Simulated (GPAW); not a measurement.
# BAs with and without local fields

BAs, cubic, space group F4̄3m (No. 216); a = 4.777 Å. The response was computed with PBE in GPAW, with local fields in the random-phase approximation (RPA), on a mesh of 12 × 12 × 12 k-points, with Lorentzian lines of 0.20 eV full width, widened afterwards by a Gaussian of 0.46 eV to dampen the ripples of the k-mesh.

An outer field makes the electrons answer unevenly within the cell, and that unevenness acts back on them. Leaving it out gives the dashed curve.

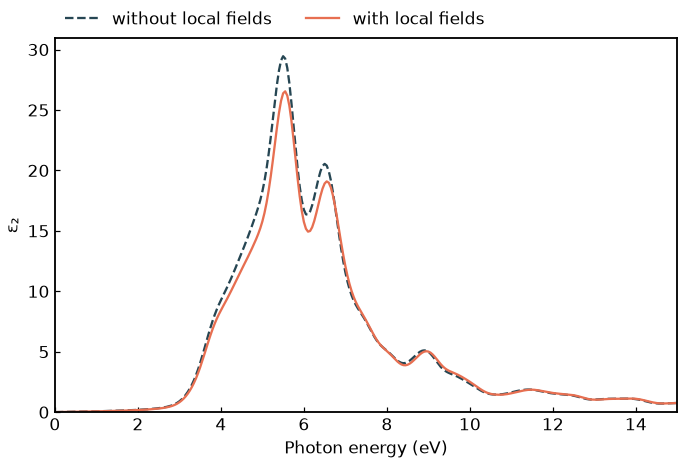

Local fields take the electrons' dielectric constant ε∞ from 10.02 to 9.39, a change of −6.2 %. Over the range shown they shrink the area under ε₂ by 6 %. The tallest peak of ε₂ stays near 5.6 eV while its height goes from 29.4 to 26.5.

Small bumps, above all near the onset, can be left over from the k-mesh. The attraction between electron and hole is left out; it would move strength to lower energies. The smallest gap of all, 1.19 eV on the mesh, is indirect; the weak absorption that sets in there needs phonons and is missing here. PBE as a rule gives too small gaps, so direct absorption probably starts at a higher energy in the real crystal.

Measured cost of this study's runs, whether or not they are used above (GPAW, PBE, BAs, 2 atoms, cutoff 500 eV), all on 1 thread of Arm Neoverse V1, shared host:

| run | k-mesh | local-field cutoff | wall time |
| --- | --- | --- | --- |
| SCF | 8×8×8 | – | 5.3 s |
| states at fixed density | 12×12×12 | – | 24 s |
| dielectric function | 12×12×12 | 60 eV | 4.6 s |

Each time is that of one step. Some steps read the files of earlier runs, which need not all be listed here.
